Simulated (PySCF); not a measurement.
# isobutyl acetate (C6H12O2): NMR shifts and electronic excitations in gas and solvents, part 2 of 2

PySCF 2.14.0. Atoms count from 0. The steps go on from the part before.

**5. TDDFT and polarisability: CAM-B3LYP/def2-SVPD**

Job settings and geometry (Å):

```
{"job": {"kind": "uv", "xc": "CAM-B3LYP", "basis": "def2-SVPD", "dynamic": true, "nstates": 6, "ntriplets": 0}, "charge": 0, "multiplicity": 1}
C      3.257669    -0.337297    -0.273425
C      1.847980    -0.851575    -0.260419
O      1.471297    -1.840091     0.312377
O      1.040220    -0.053840    -0.975260
C     -0.340954    -0.402460    -1.012531
C     -1.102848     0.095364     0.208709
C     -0.992957     1.607107     0.357552
C     -2.552532    -0.365026     0.125867
H      3.301057     0.626738     0.254967
H      3.917500    -1.059335     0.219940
H      3.586382    -0.156416    -1.306388
H     -0.434868    -1.495448    -1.101817
H     -0.731475     0.069209    -1.927672
H     -0.640056    -0.384771     1.088083
H      0.057732     1.928795     0.406348
H     -1.498206     1.952926     1.272246
H     -1.460895     2.121960    -0.498553
H     -3.053787     0.056905    -0.761671
H     -2.627154    -1.461947     0.066438
H     -3.119505    -0.038570     1.010520
```

With the program's defaults for keys left out, this is: TDDFT CAM-B3LYP/def2-SVPD, vertical, gas phase, core orbitals frozen in the response.

Standard output:

```text
coarse grid: 16128 points
cycle   1  E = -385.6327519554  dE =  1.087e+00  |g| = 9.149e-01  |ddm| = 7.186e+00
cycle   2  E = -385.4694065925  dE =  1.633e-01  |g| = 1.358e+00  |ddm| = 2.566e+00
cycle   3  E = -385.7963624555  dE = -3.270e-01  |g| = 1.683e-01  |ddm| = 1.626e+00
cycle   4  E = -385.8009227911  dE = -4.560e-03  |g| = 7.308e-02  |ddm| = 2.609e-01
cycle   5  E = -385.8018400848  dE = -9.173e-04  |g| = 1.581e-02  |ddm| = 8.803e-02
cycle   6  E = -385.8018938348  dE = -5.375e-05  |g| = 3.843e-03  |ddm| = 3.216e-02
cycle   7  E = -385.8018976949  dE = -3.860e-06  |g| = 8.203e-04  |ddm| = 8.924e-03
final grid: 154128 points
cycle   8  E = -385.8876507263  dE = -4.581e-05  |g| = 4.261e-03  |ddm| = 1.090e-01
cycle   9  E = -385.8876506824  dE =  4.388e-08  |g| = 4.550e-03  |ddm| = 1.889e-02
cycle  10  E = -385.8876551009  dE = -4.418e-06  |g| = 6.545e-04  |ddm| = 6.875e-03
cycle  11  E = -385.8876551668  dE = -6.591e-08  |g| = 2.853e-04  |ddm| = 1.061e-03
cycle  12  E = -385.8876551809  dE = -1.406e-08  |g| = 1.069e-04  |ddm| = 5.231e-04
cycle  13  E = -385.8876551831  dE = -2.173e-09  |g| = 1.795e-05  |ddm| = 1.270e-04
cycle  14  E = -385.8876551832  dE = -7.378e-11  |g| = 5.546e-06  |ddm| = 4.694e-05
converged SCF energy = -385.8876551832

Static polarisability (au): isotropic 80.567, principal 70.049 78.452 93.200

Singlet excitations
state   eV       nm        f      main configurations
  1   5.9458    208.5   0.00098   H->L+1 0.76, H->L 0.08
  2   7.8081    158.8   0.01663   H->L 0.67, H->L+1 0.09
  3   8.0309    154.4   0.13703   H-1->L+1 0.61, H-1->L 0.19
  4   8.3856    147.9   0.01541   H-1->L 0.67, H-1->L+1 0.19
  5   8.5863    144.4   0.00059   H-2->L+1 0.23, H-5->L+1 0.22, H-3->L+1 0.20
  6   8.7690    141.4   0.00282   H->L+2 0.59, H->L+4 0.12, H->L+5 0.09
```

It took 67 s on 1 thread of Intel Xeon Platinum 8488C, shared host; peak memory 1.3 GiB.

Frontier orbitals and where they lie:

```
orbital      eV                      atoms
 HOMO−3  -10.98  C5 21 %, C7 20 %, C6 16 %
 HOMO−2  -10.75  C5 22 %, C6 17 %, C4 12 %
 HOMO−1   -9.98  O3 32 %, O2 21 %, C5 12 %
   HOMO   -9.50   O2 63 %, O3 11 %, C0 8 %
   LUMO    1.19  C0 13 %, C1 12 %, C6 10 %
 LUMO+1    1.42  C1 32 %, O2 25 %, O3 13 %
 LUMO+2    1.64  C7 18 %, C0 12 %, H17 8 %
```

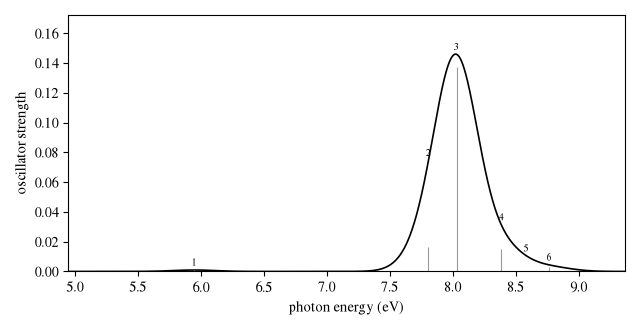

Absorption spectrum from the 6 singlet states computed; above the last one it falls off for lack of states. Lines are broadened to a width of 0.40 eV (Gaussian).

Further results of this job:

```
           property  computed  measured
  dipole moment (D)      1.81      1.87
polarisability (Å³)     11.94         –
 HOMO–LUMO gap (eV)     10.69         –
      −ε(HOMO) (eV)      9.50         –
C6 with itself (au)      2976         –
```

Measured: unstated (gas or solution; conformer average); Muller, Mokrushina, Arlt, J. Chem. Eng. Data 57 (2012) 1231, supporting information.

**6. Ultraviolet spectrum: CAM-B3LYP/def2-SVPD in benzene**

Same as in step 5 but for these lines:

```diff
@@ -1,2 +1,2 @@
-{"job": {"kind": "uv", "xc": "CAM-B3LYP", "basis": "def2-SVPD", "dynamic": true, "nstates": 6, "ntriplets": 0}, "charge": 0, "multiplicity": 1}
+{"job": {"kind": "uv", "xc": "CAM-B3LYP", "basis": "def2-SVPD", "solvent": "benzene", "nstates": 6, "ntriplets": 0}, "charge": 0, "multiplicity": 1}
 C      3.257669    -0.337297    -0.273425
```

Level: TDDFT CAM-B3LYP/def2-SVPD, vertical, IEF-PCM benzene (non-equilibrium linear response), core orbitals frozen in the response.

Standard output:

```text
coarse grid: 16128 points
cycle   1  E = -385.6416213134  dE =  1.079e+00  |g| = 9.058e-01  |ddm| = 7.189e+00
cycle   2  E = -385.5020959147  dE =  1.395e-01  |g| = 1.302e+00  |ddm| = 2.510e+00
cycle   3  E = -385.8015279046  dE = -2.994e-01  |g| = 1.461e-01  |ddm| = 1.554e+00
cycle   4  E = -385.8048758989  dE = -3.348e-03  |g| = 6.861e-02  |ddm| = 2.348e-01
cycle   5  E = -385.8056843500  dE = -8.085e-04  |g| = 1.479e-02  |ddm| = 8.045e-02
cycle   6  E = -385.8057306142  dE = -4.626e-05  |g| = 3.617e-03  |ddm| = 2.948e-02
cycle   7  E = -385.8057340168  dE = -3.403e-06  |g| = 7.286e-04  |ddm| = 8.217e-03
final grid: 154128 points
cycle   8  E = -385.8914730825  dE = -4.597e-05  |g| = 4.205e-03  |ddm| = 1.093e-01
cycle   9  E = -385.8914732134  dE = -1.309e-07  |g| = 4.407e-03  |ddm| = 1.866e-02
cycle  10  E = -385.8914773684  dE = -4.155e-06  |g| = 6.025e-04  |ddm| = 6.718e-03
cycle  11  E = -385.8914774241  dE = -5.577e-08  |g| = 2.635e-04  |ddm| = 1.022e-03
cycle  12  E = -385.8914774366  dE = -1.246e-08  |g| = 9.168e-05  |ddm| = 4.978e-04
cycle  13  E = -385.8914774382  dE = -1.598e-09  |g| = 1.768e-05  |ddm| = 1.082e-04
cycle  14  E = -385.8914774383  dE = -6.844e-11  |g| = 5.267e-06  |ddm| = 4.484e-05
converged SCF energy = -385.8914774383

Static polarisability (au): isotropic 90.700, principal 79.598 89.760 102.742

Singlet excitations
state   eV       nm        f      main configurations
  1   6.0104    206.3   0.00134   H->L+1 0.70, H->L 0.16
  2   7.8790    157.4   0.01067   H->L 0.56, H-1->L+1 0.16
  3   7.9646    155.7   0.19584   H-1->L+1 0.43, H-1->L 0.23, H->L+1 0.15
  4   8.4219    147.2   0.02345   H-1->L 0.60, H-1->L+1 0.24
  5   8.5478    145.0   0.00101   H-2->L+1 0.21, H-5->L+1 0.20, H-3->L+1 0.17
  6   8.8548    140.0   0.00479   H->L+2 0.51, H->L+4 0.17
```

It took 58 s on 1 thread of Intel Xeon Platinum 8488C, shared host; peak memory 1.4 GiB.

Key values: HOMO -9.57 eV, LUMO 1.27 eV; lowest singlet 6.01 eV.

**7. Excited states and response: CAM-B3LYP/def2-SVPD in chloroform**

Same as in step 6 but for these lines:

```diff
@@ -1,2 +1,2 @@
-{"job": {"kind": "uv", "xc": "CAM-B3LYP", "basis": "def2-SVPD", "solvent": "benzene", "nstates": 6, "ntriplets": 0}, "charge": 0, "multiplicity": 1}
+{"job": {"kind": "uv", "xc": "CAM-B3LYP", "basis": "def2-SVPD", "solvent": "chloroform", "nstates": 6, "ntriplets": 0}, "charge": 0, "multiplicity": 1}
 C      3.257669    -0.337297    -0.273425
```

Level: TDDFT CAM-B3LYP/def2-SVPD, vertical, IEF-PCM chloroform (non-equilibrium linear response), core orbitals frozen in the response.

Standard output:

```text
coarse grid: 16128 points
cycle   1  E = -385.6463369944  dE =  1.074e+00  |g| = 9.011e-01  |ddm| = 7.190e+00
cycle   2  E = -385.5176397859  dE =  1.287e-01  |g| = 1.275e+00  |ddm| = 2.492e+00
cycle   3  E = -385.8043035701  dE = -2.867e-01  |g| = 1.354e-01  |ddm| = 1.530e+00
cycle   4  E = -385.8071398296  dE = -2.836e-03  |g| = 6.621e-02  |ddm| = 2.234e-01
cycle   5  E = -385.8078930904  dE = -7.533e-04  |g| = 1.432e-02  |ddm| = 7.659e-02
cycle   6  E = -385.8079359531  dE = -4.286e-05  |g| = 3.495e-03  |ddm| = 2.812e-02
cycle   7  E = -385.8079391190  dE = -3.166e-06  |g| = 6.823e-04  |ddm| = 7.873e-03
final grid: 154128 points
cycle   8  E = -385.8936699312  dE = -4.606e-05  |g| = 4.179e-03  |ddm| = 1.095e-01
cycle   9  E = -385.8936701505  dE = -2.193e-07  |g| = 4.337e-03  |ddm| = 1.856e-02
cycle  10  E = -385.8936741770  dE = -4.026e-06  |g| = 5.815e-04  |ddm| = 6.645e-03
cycle  11  E = -385.8936742292  dE = -5.218e-08  |g| = 2.533e-04  |ddm| = 1.011e-03
cycle  12  E = -385.8936742410  dE = -1.182e-08  |g| = 8.270e-05  |ddm| = 4.890e-04
cycle  13  E = -385.8936742423  dE = -1.301e-09  |g| = 1.765e-05  |ddm| = 9.880e-05
cycle  14  E = -385.8936742424  dE = -6.946e-11  |g| = 5.196e-06  |ddm| = 4.413e-05
converged SCF energy = -385.8936742424

Static polarisability (au): isotropic 97.742, principal 86.690 98.049 108.487

Singlet excitations
state   eV       nm        f      main configurations
  1   6.0525    204.8   0.00136   H->L+1 0.58, H->L 0.26
  2   7.8996    156.9   0.02901   H->L 0.40, H-1->L+1 0.31, H-1->L 0.10
  3   7.9759    155.4   0.17785   H->L+1 0.28, H-1->L 0.24, H-1->L+1 0.17
  4   8.4468    146.8   0.02415   H-1->L 0.49, H-1->L+1 0.34
  5   8.5265    145.4   0.00125   H-2->L+1 0.17, H-5->L+1 0.16, H-3->L+1 0.14
  6   8.8910    139.4   0.00541   H->L+2 0.47, H->L+3 0.18
```

Wall time 58 s (1 thread of Intel Xeon Platinum 8488C, shared host); peak memory 1.4 GiB.

This run: HOMO -9.62 eV, LUMO 1.28 eV; lowest singlet 6.05 eV.

**8. Run by run: NMR shifts**

Shifts (ppm) of some atoms, chosen among heavy atoms and hydrogens apart, means over like atoms, with basis size and wall time:

```
                        run     C1    C5    C0    H8   H13     O2     O3  functions  time
   PBE0/pcSseg-1 in benzene  176.3  28.9  22.7  2.07  1.79  440.3  215.5        196  29 s
PBE0/pcSseg-1 in chloroform  177.7  29.3  23.0  2.12  1.75  434.6  218.4        196  27 s
```

The continuum's effect on the ground state:

```
   solvent     ε  polarisation energy (Eh)  μ (D)
   benzene  2.27                   -0.0039   1.98
chloroform  4.71                   -0.0064   2.14
```

**9. Comparing the runs: electronic excitations**

Excitations and ground-state properties, with basis size and wall time:

```
                              run  lowest singlet (eV)  brightest (eV)      f  gap (eV)  α (Å³)  μ (D)  functions  time
              CAM-B3LYP/def2-SVPD                 5.95            8.03  0.137     10.69   11.94   1.81        262  67 s
   CAM-B3LYP/def2-SVPD in benzene                 6.01            7.96  0.196     10.84   13.44   2.08        262  58 s
CAM-B3LYP/def2-SVPD in chloroform                 6.05            7.98  0.178     10.91   14.48   2.25        262  58 s
```

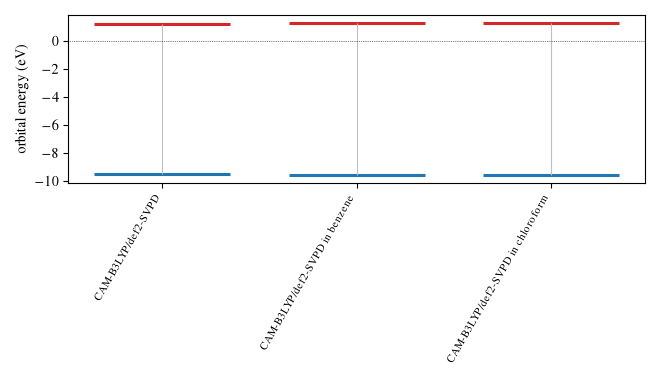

HOMO (blue) and LUMO (red) run by run.

The continuum's effect on the ground state:

```
   solvent     ε  polarisation energy (Eh)  μ (D)
   benzene  2.27                   -0.0041   2.08
chloroform  4.71                   -0.0067   2.25
```

**10. Summary of results**

This closing draws on all 2 parts.

| quantity | value |
| --- | --- |
| point group | C1 |
| rotational constants (main isotopes) | 3.99, 1.14, 1.02 GHz |
| ¹³C shifts against TMS (PBE0/pcSseg-1, benzene, means over atoms taken as alike) | 176.3, 71.9, 28.9, 22.7, 20.1 ppm |
| ¹H shifts against TMS (PBE0/pcSseg-1, benzene, means over atoms taken as alike) | 3.71, 2.07, 1.79, 0.86 ppm |
| ¹⁷O shifts against H2O (PBE0/pcSseg-1, benzene) | 440.3, 215.5 ppm |
| lowest singlet (CAM-B3LYP/def2-SVPD) | 5.95 eV (209 nm), f = 0.001 |
| brightest single state of those computed | state 3, 8.03 eV, f = 0.137 |
| range of the shift of O2 | 434.6 to 440.3 ppm |
| range of the lowest singlet | 5.95 to 6.05 eV |

**Reading.** The optimisation took 5 steps and gained 0.134 eV; among the close pairs (by a distance rule), O3–C4 changed most, from 1.464 to 1.425 Å. No frequency check was run at this level, so the end point may be a saddle. C1 (ester carbonyl carbon) lies farthest downfield among carbon, at 176.3 ppm; it is a carbonyl in resonance with an O or N lone pair, the region of acids, esters and amides. The most deshielded hydrogen is H11, H12 (mean) (hydrogen on an sp3 CH2 bonded to O), at 3.71 ppm: its carbon carries O, an electronegative neighbour. At PBE0/pcSseg-1: Shielding is most anisotropic at O2 (span 686 ppm, paramagnetic term -507 ppm). The first singlet state (HOMO→LUMO+1 0.76, HOMO→LUMO 0.08) lies at 5.95 eV and is dark; of the 6 states computed, the strongest absorption comes from state 3 at 8.03 eV. The dipole moment, 1.81 D, compares with 1.87 D measured (one conformer here). In ppm, O2 moves most: its shift spreads over 5.8 ppm, from 434.6 (PBE0/pcSseg-1 in chloroform) to 440.3 (PBE0/pcSseg-1 in benzene). The continuum holds electrostatics alone: no hydrogen bonds to the solvent, and the gas-phase geometry is kept. The lowest singlet runs from 5.95 eV (CAM-B3LYP/def2-SVPD) to 6.05 eV (CAM-B3LYP/def2-SVPD in chloroform), while the orbital gap spans 10.69 to 10.91 eV. The lowest state need not be the same one in every run.
